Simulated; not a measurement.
# I on the F site in CaF₂: how the atoms around it move

I on the F site in CaF₂, a crystal with space group Fm3̄m: charge state −1, in a supercell of 81 atoms whose total spin moment was set to 1 μB. The atoms were relaxed with PBEsol.

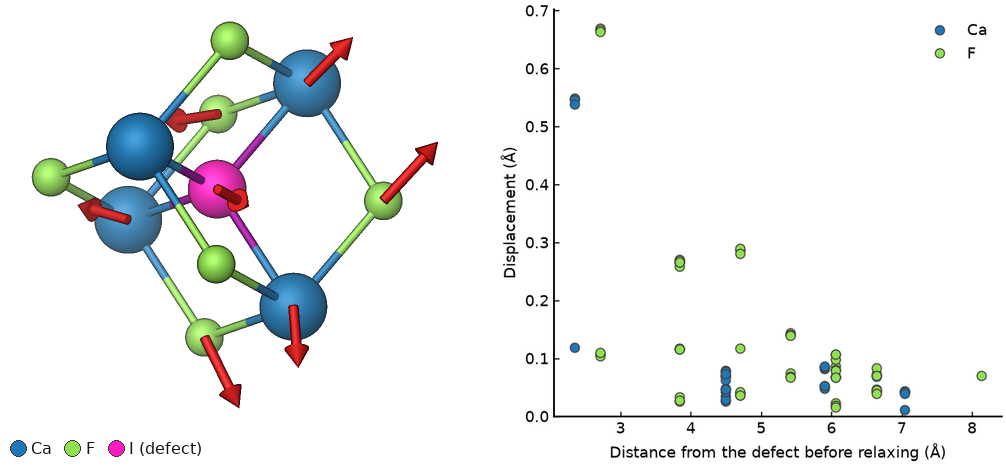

Left: the surroundings of the defect before relaxing, with arrows 2 times as long as the displacements. Right: how far each other atom moves.

The nearest neighbours of the I atom are four Ca. Their distance from it grows from 2.35 to 2.79 Å on average. They don't all do so alike: afterwards they lie between 2.74 and 2.94 Å away. Three F from farther out come as near as that, 2.93 Å away. I itself leaves the site's centre by 0.48 Å. The largest displacement of another atom is 0.67 Å; beyond 5.7 Å, half the shortest distance between a defect and its periodic image, no atom moves by more than 0.11 Å.

Cost of the run (relaxation of atoms, PBEsol, spin-polarised, Ca27IF53, 81 atoms, charge -1, k-mesh 1×1×1, cutoff 420 eV): 7.9 min of wall time on 4 threads of Arm Neoverse V1, shared host.
